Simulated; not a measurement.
# Formation energy of V_S in Li₂S

An S vacancy (V_S) in Li₂S (Fm3̄m), in a supercell of 48 atoms, by r²SCAN. Zero on the horizontal axis is the valence edge.

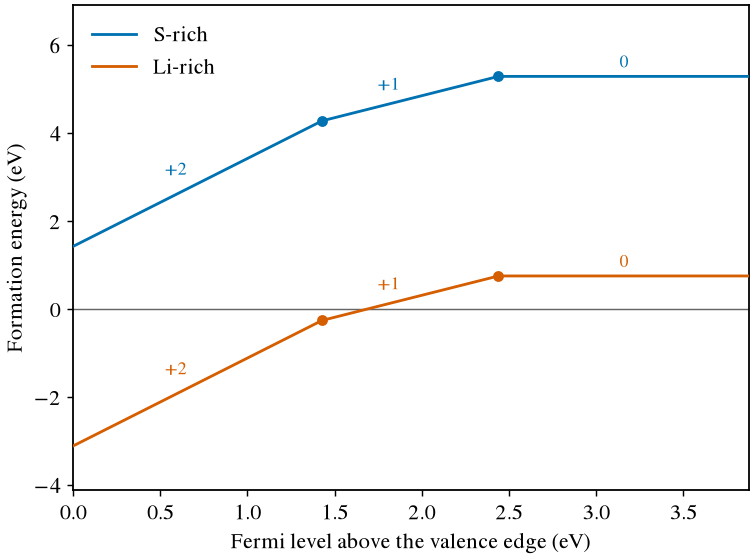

As the Fermi level rises through the gap, the lowest state goes +2 → +1 → 0. The transition levels are ε(+2/+1) = 1.43 eV and ε(+1/0) = 2.44 eV above the valence edge. Going from S-rich to Li-rich conditions lowers all formation energies by 4.54 eV and leaves the transition levels where they are. Under Li-rich conditions the energy falls below zero for some positions of the Fermi level, where the crystal would take up the defect by itself. Compounds other than the host aren't considered in these limits. Charge states from +2 to 0 were run. Charged states carry corrections for the periodic images and the potential's zero, of up to 0.59 eV. The gap is 3.87 eV in r²SCAN, as a rule still less than the measured one.

Values given without a source come from calculations.

Measured cost of this study's runs, whether or not they are used above, all on 4 threads of Arm Neoverse N1, shared host:

| run | level | formula | atoms | charge | k-mesh | cutoff | runs | wall time |
| --- | --- | --- | --- | --- | --- | --- | --- | --- |
| SCF | r2SCAN | Li32S15 | 47 | 0 | 1×1×1 | 500 eV | 1 | 7.6 s |
| SCF | r2SCAN, spin-polarised | Li32S15 | 47 | +1 | 1×1×1 | 500 eV | 1 | 26 s |
| SCF | r2SCAN | Li32S15 | 47 | +2 | 1×1×1 | 500 eV | 1 | 7.8 s |
| SCF | r2SCAN | Li2S | 48 | 0 | 1×1×1 | 500 eV | 3 | 10 to 15 s each |
| SCF and bands | r2SCAN | Li2S | 3 | 0 | 8×8×8 | 500 eV | 3 | 2.5 to 2.6 s each |
| relaxation of atoms | r2SCAN | Li32S15 | 47 | 0 | 1×1×1 | 500 eV | 1 | 39 s |
| relaxation of atoms | r2SCAN, spin-polarised | Li32S15 | 47 | +1 | 1×1×1 | 500 eV | 1 | 1.7 min |
| relaxation of atoms | r2SCAN | Li32S15 | 47 | +2 | 1×1×1 | 500 eV | 1 | 44 s |
| SCF, from a saved state | r2SCAN | Li32S15 | 47 | 0 | 1×1×1 | 500 eV | 1 | 22 s |
| SCF and fields at the nuclei, from a saved state | r2SCAN, spin-polarised | Li32S15 | 47 | +1 | 1×1×1 | 500 eV | 1 | 87 s |
| SCF, from a saved state | r2SCAN | Li32S15 | 47 | +2 | 1×1×1 | 500 eV | 1 | 21 s |
| place-levels (post-processing) | r2SCAN | Li32S15 | 47 | 0 | – | – | 1 | 0.29 s |

Each time is that of one step. Some steps read the files of earlier runs, which need not all be listed here.
